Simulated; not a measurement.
**Single-point calculation of GaSb**

- system: GaSb (Immm, 2 atoms in the cell)
- method: DFT LDA, scalar-relativistic, plane waves, PAW, PAW set soft_1, no spin polarisation

The structure derives from a Materials Project entry. Figures and captions count atoms from 1; the log counts them from 0 in places.

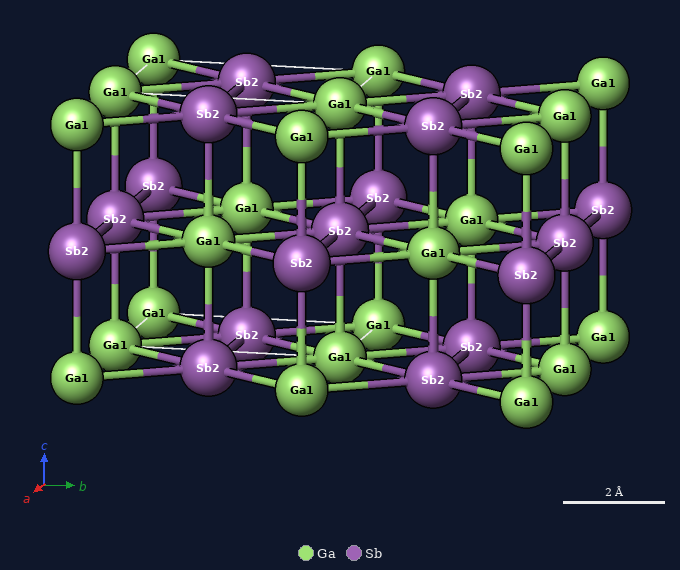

Fig. 1: The structure (ball-and-stick view of the cell 2 times as large as that of the calculation, set on its symmetry axes, repeated 2 × 2 × 1, seen slightly off an axis; atoms are numbered from 1 in the order of the input).

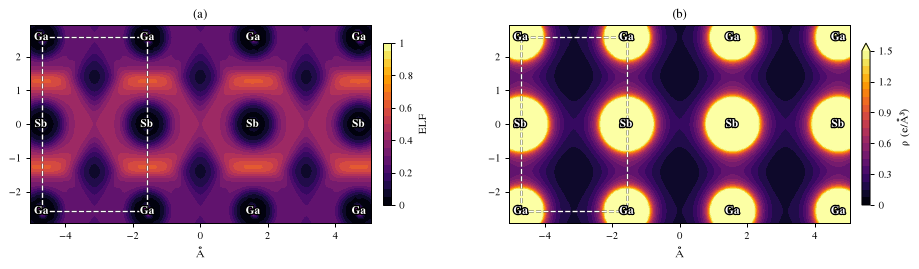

Fig. 2: (a) ELF; (b) valence pseudo-density on the (010) plane of the conventional cell. Atoms in the plane: Ga and Sb. Ga–Sb (2.58 Å): the density is about 0.44 e/Å³ at the midpoint; the ELF peaks at about 0.60 between the atoms. Sb–Sb (3.14 Å): the density is about 0.23 e/Å³ at the midpoint; the ELF is about 0.40 at the midpoint, as expected for metallic bonding. Away from the nuclei the density in this plane falls to 0.08 e/Å³ at its lowest. In a PAW calculation such maps are meaningful between the atoms, not at the nuclei.

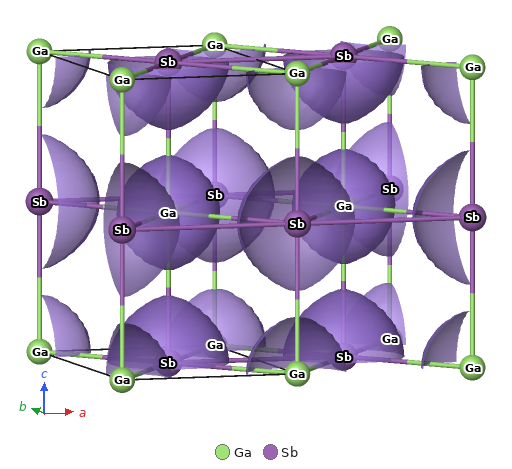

Fig. 3: Isosurface of the valence pseudo-density at 0.5 e/Å³ (purple), seen slightly off an axis. Sticks mark near contacts. The outline is the cell set on symmetry axes. At this value the density breaks into separate islands; it holds about 75 % of the electrons treated as valence (semicore included). It is pinched off along the Ga–Sb (2.58 Å), Sb–Sb (3.14 Å) and Ga–Sb (2.79 Å) contacts. On the grid the lowest density along these lines, outside the cores, is 0.43 e/Å³ (Ga–Sb, 2.58 Å), 0.23 e/Å³ (Sb–Sb, 3.14 Å) and 0.29 e/Å³ (Ga–Sb, 2.79 Å).

The input that produced these results follows, with the program's output.

The input:
```yaml
crystal:
  lattice:
    - [-1.5685932392, 2.3017050924, 2.5760024972]
    - [1.5685932392, -2.3017050924, 2.5760024972]
    - [1.5685932392, 2.3017050924, -2.5760024972]
  atoms:
    - { symbol: Ga, position: [0.0, 0.0, 0.0] }
    - { symbol: Sb, position: [0.5, 0.5, 0.0] }
basis:
  ecutwfc: 420
kpoints:
  mp_grid: { grid: [18, 18, 18] }
hamiltonian:
  xc: lda
  pseudopotentials: { kind: paw, paw: { folder: soft_1 } }
scf:
  occupations: { method: gaussian, width: 0.15 }
output:
  forces: true
  stress: true
  eigenvalues: true
  write_density: true
  write_potential: true
  elf: true
  volumetric_format: npy
```

Run as:
```bash
dft run input.yaml --threads 2 --pin off --max-ram 4096MiB --backend cpu --events-out ev --progress --plain --runs-dir out
```

What the program printed:
```
Warning: [file] the record states the generating functional pbe (its physics header spells it `PBE`), which answers neither for hamiltonian.xc's functional nor for the lda family's — results may be inconsistent (PPs are generated against a specific XC)
Warning: [file] the record states the generating functional pbe (its physics header spells it `PBE`), which answers neither for hamiltonian.xc's functional nor for the lda family's — results may be inconsistent (PPs are generated against a specific XC)
Engine: dft, aarch64-unknown-linux-gnu
Pseudopotentials: kind: paw
Pseudopotential: Ga, paw, valence charge 13, recommended cutoff 420 eV (normal), [file]
Pseudopotential: Sb, paw, valence charge 15, recommended cutoff 420 eV (normal), [file]
Functional definition: SPW92
  exchange = slater_x
  correlation = pw_c
Crystal: 2 atoms, lattice volume = 37.202 Å³
Basis set: ecut = 420 eV, 751 PW (Γ)
Bands: 18, of which v1, the nominal top of the filled ones, is band 14 counted from 1 (13 counted from 0)
Symmetry: 8 space group operations
Space group: Immm (ITA 71), of the structure as read, at distance tolerance 3.3e-5 Å
k-points: 865 of 5832
Non-local potential: Ga, projectors of the file, l = 0: 2, l = 1: 2, l = 2: 3, l = 3: 1
Non-local potential: Sb, projectors of the file, l = 0: 2, l = 1: 2, l = 2: 2, l = 3: 1
PAW form: soft (Blöchl's): semilocal exchange-correlation on the pseudo side does not see the compensation charge
PAW frozen core: Ga, regenerated for the run's functional, and the local potential with it (the file was generated under x = pbe(κ = 0.804, μ = 0.2195149727645171), c = pbe(β = 0.06672455060314922))
PAW frozen core: Sb, regenerated for the run's functional, and the local potential with it (the file was generated under x = pbe(κ = 0.804, μ = 0.2195149727645171), c = pbe(β = 0.06672455060314922))
PAW one-centre angular grid: Ga, 590 points (default); XC on 64 Gauss nodes
PAW one-centre angular grid: Sb, 590 points (default); XC on 64 Gauss nodes
Initial density: superposition of atomic densities (chi_scale 0.1, normalization cell, long waves kept (reshape's long-wave potential 0.00 eV rms))
Initial wavefunctions: pseudopotential atomic-orbital guess
Functional: x = slater, c = lda
SCF iter   1: F=—  HF=-10042.501121 eV  |F-HF|=—  |Δ(HF+E_count)|=         —  Δρ=2.74e-2  dr2=2.33e-1  ethr=3.10e-3  ⟨swp⟩=5.8  Hψ=76872  notcnv=0
preconditioner: auto → Kerker (q_TF=auto, 2.602 Å⁻¹)  [metal: Δε(μ)=0.002 eV  Ē_g=21.976 eV  σ=0.150 eV  W_gap=0.01  n_scr=14 (ndim 8)  ℏωp=32.2 eV  f_vac=0.000  D(μ)=0.73/eV (n_scr^D=4)]
SCF iter   2: F=—  HF=-10042.460590 eV  |F-HF|=—  |Δ(HF+E_count)|=   4.05e-2  Δρ=1.70e-2  dr2=8.61e-2  ethr=8.32e-4  ⟨swp⟩=2.1  Hψ=27098  notcnv=0  defer=153
SCF iter   3: F=—  HF=-10042.440695 eV  |F-HF|=—  |Δ(HF+E_count)|=   1.99e-2  Δρ=2.85e-3  dr2=3.54e-3  ethr=3.08e-4  ⟨swp⟩=2.0  Hψ=20749  notcnv=0  defer=153
SCF iter   4: F=—  HF=-10042.439604 eV  |F-HF|=—  |Δ(HF+E_count)|=   1.09e-3  Δρ=7.79e-4  dr2=2.76e-4  ethr=1.26e-5  ⟨swp⟩=2.1  Hψ=27053  notcnv=0  defer=153
SCF iter   5: F=—  HF=-10042.439540 eV  |F-HF|=—  |Δ(HF+E_count)|=   6.33e-5  Δρ=7.51e-4  dr2=1.02e-4  ethr=9.87e-7  ⟨swp⟩=2.0  Hψ=23231  notcnv=0  defer=153
SCF iter   6: F=—  HF=-10042.439542 eV  |F-HF|=—  |Δ(HF+E_count)|=   2.07e-6  Δρ=1.71e-4  dr2=9.66e-6  ethr=3.64e-7  ⟨swp⟩=2.0  Hψ=19824  notcnv=0  defer=153
SCF iter   7: F=—  HF=-10042.439540 eV  |F-HF|=—  |Δ(HF+E_count)|=   1.98e-6  Δρ=3.72e-5  dr2=6.34e-7  ethr=3.45e-8  ⟨swp⟩=2.0  Hψ=21069  notcnv=0  defer=156
SCF iter   8: F=-10042.439540 eV  HF=-10042.439540 eV  |F-HF|=5.20e-9  |Δ(HF+E_count)|=   1.32e-7  Δρ=7.51e-6  dr2=2.09e-8  ethr=3.57e-10  ⟨swp⟩=10.8  Hψ=119280  notcnv=0
SCF 1 converged in 8 iterations: F = -10042.439540 eV  dr2 = 2.09e-8
  greatest PAW one-centre occupation: 0.997 electrons in one spin orbital (limit 2), on the Sb atom at site 1 (counted from 0), in its partial waves of l = 2
SCF converged after 8 iterations
Free energy (F): -10042.439540 eV
Harris-Foulkes:  -10042.439540 eV  (|F-HF|=5.20e-9)
Internal energy: -10042.431514 eV  (E = F + TS)
E sigma→0 (E₀):  -10042.435527 eV
Entropy (-TS):   -0.008026 eV (-4.013 meV/atom)
Fermi energy:    14.094460 eV
--- Per-component energies (eV) ---
  E_band       = -97.101806
  E_kinetic    = 283.638535
  E_local      = -2450.010710  (includes V_loc(G=0)·N_el)
  E_nonlocal   = 301.063370
  E_hartree    = 1342.325584
  E_xc         = -165.950674
  E_vxc        = -153.178440  (∫ρ·V_xc dr)
  E_paw        = -6307.347534  (= ΣΔE_a)
  E_vpaw       = -763.260680  (= ΣTr[D̂ρ^β])
  E_aug_tail   = -0.000051  (compensation charges beyond the density's cutoff)
  E_ewald      = -3048.437325
  E_core_change = 2.287292  (= ΣΔE_core)
  E_smearing   = -0.008026  (= −TS)
  E_closure    = 0.000000  (closes the sum)
  Σ components = -10042.439540   (vs F -10042.439540, Δ=0.00e0)
--- Forces (eV/Å), atoms counted from 1 ---
  atom   1  Ga     0.00000000     0.00000000     0.00000000
  atom   2  Sb    -0.00000000     0.00000000     0.00000000
  max |Σ_I F_I| component: 6.51e-30 eV/Å
--- Stress (GPa, compression-positive) ---
       12.838119       0.000000      -0.000000
        0.000000      16.349100      -0.000000
       -0.000000      -0.000000      25.465794
  P = ⅓ Tr σ = 18.2177 GPa (182.177 kbar)
--- Band table (eV; the first three rows and the last of 865) ---
  k-point 0: bands = ["-15.1740", "-15.0732", "-15.0668", "-15.0640", "-15.0542", "-1.3781", "-1.3030", "-1.2850", "-1.2604", "-1.2287", "-0.0646", "11.9612", "12.3855", "13.3342", "17.7954", "18.5923", "21.4704", "22.3604"]
  k-point 1: bands = ["-15.1695", "-15.0746", "-15.0667", "-15.0632", "-15.0554", "-1.3741", "-1.3019", "-1.2861", "-1.2638", "-1.2304", "0.0055", "11.6561", "12.3114", "13.7729", "17.9552", "18.1400", "20.7666", "21.9178"]
  k-point 2: bands = ["-15.1570", "-15.0785", "-15.0664", "-15.0623", "-15.0574", "-1.3643", "-1.2988", "-1.2895", "-1.2720", "-1.2351", "0.2173", "11.1712", "12.1182", "14.6310", "17.0889", "18.3758", "19.1127", "21.4703"]
  k-point 864: bands = ["-15.1790", "-15.0902", "-15.0613", "-15.0388", "-15.0185", "-1.5415", "-1.3460", "-1.2435", "-1.2281", "-1.2064", "4.4928", "7.2524", "8.0729", "8.0813", "14.8836", "19.2921", "25.6820", "26.7117"]
```

Summary:

- outcome: converged
- space group (tolerance 0.01 Å): Immm (71)
- electrons treated: 28
- free energy: −10042.4395 eV
- Fermi energy: 14.094 eV
- gap on the k-point mesh: none (metallic)
- pressure: 18.22 GPa
- largest force (length of the vector): under 0.001 eV/Å
- hardware: 2 threads of Arm Neoverse N1, 98 GiB of memory available, shared host
- wall time: 37 s (CPU time 73 s)
- peak memory: 0.68 GiB

Remarks:

The program warns: the PAW datasets were made with another functional.
